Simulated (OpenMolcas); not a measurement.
**PBE0/def2-TZVPPD run of H2Se (hydrogen selenide)**

We compute energy and forces of H2Se (hydrogen selenide). 

Program for the calculation: OpenMolcas 26.06.

**Experimental background.**

From NIST CCCBDB, for the gas: dipole moment 0.63 D.

How close the calculation comes is told below.

### 1 Starting point

The species is H2Se (3 atoms), meant as a singlet with charge 0. SMILES: `[SeH2]`. Geometry: relaxed at PBE0-D4/def2-TZVP.

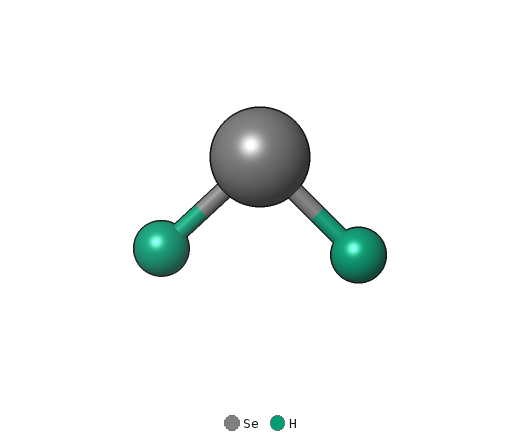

Viewed from a chosen angle; selenium grey, hydrogen teal.

### 2 Energy and gradient at PBE0/def2-TZVPPD

input.xyz reads:

```xyz
3

Se     0.560660    -0.274700     0.280190
H      0.045430     1.091880     0.143880
H     -0.606090    -0.817190    -0.424060
```

calc.input reads:

```
&GATEWAY
BasLib=$CurrDir
Coord=input.xyz
Basis=def2-TZVPPD
Group=NoSym
&SEWARD
GridInput
Grid=UltraFine
End of Grid
&SCF
KSDFT=PBE0
Thresholds=1e-10 1e-07 1e-07 1e-05
PrOrbitals=1 2
&ALASKA
```

The basis set def2-TZVPPD is read from a file made from the Basis Set Exchange's data (not shown).

Command:

```sh
$ export MOLCAS_MEM=1860
$ pymolcas calc.input > calc.log
```

What it wrote:

```text
--- Start Module: gateway ---
[...]
--- Stop Module: gateway /rc=_RC_ALL_IS_WELL_ ---
[...]
      Basis functions           91
[...]
--- Start Module: scf ---
[...]
       Convergence after  10 Iterations
[...]
::    Total KS-DFT energy                           -2402.4636262067
[...]
      Total spin, S                                     0.0000000000
[...]
      Total electronic charge=   36.000000
      Total            charge=   -0.000000
[...]
      Dipole Moment (debye):
      Origin of the operator (angstrom)=    0.5400   -0.2646    0.2699
                   X= -5.9413E-01               Y=  2.9109E-01               Z= -2.9691E-01           Total=  7.2518E-01
      Quadrupole Moment (debye*angstrom):
[...]
--- Stop Module: scf /rc=_RC_ALL_IS_WELL_ ---
[...]
--- Start Module: alaska ---
[...]
 *              Molecular gradients               *
 **************************************************
  Irreducible representation: a
 ------------------------------------------------------------------------------------------
                              X                       Y                       Z
 ------------------------------------------------------------------------------------------
  SE1               2.09680852627514E-04   -1.04287333579478E-04    1.04617839880028E-04
  H2               -5.78816714389419E-05    1.91761981544580E-04   -1.11544727620094E-05
  H3               -1.51799181175249E-04   -8.74746479562205E-05   -9.34633671274554E-05
 ------------------------------------------------------------------------------------------
--- Stop Module: alaska /rc=_RC_ALL_IS_WELL_ ---
[...]
```

Run time: 16 s. Hardware: 1 thread of Arm Neoverse V2, shared host; peak memory 0.5 GiB.

### 3 Summary of results

At PBE0/def2-TZVPPD:

| quantity | value |
| --- | --- |
| total energy | -2402.46363 Eh |
| dipole moment | 0.73 D |
| HOMO energy | -7.15 eV |
| LUMO energy | -0.16 eV |
| HOMO–LUMO gap | 6.98 eV |
| largest force on an atom | 0.013 eV/Å |

What this shows: The measured dipole moment is 0.63 D (NIST CCCBDB); the computed value is 0.10 D (15 %) too high.
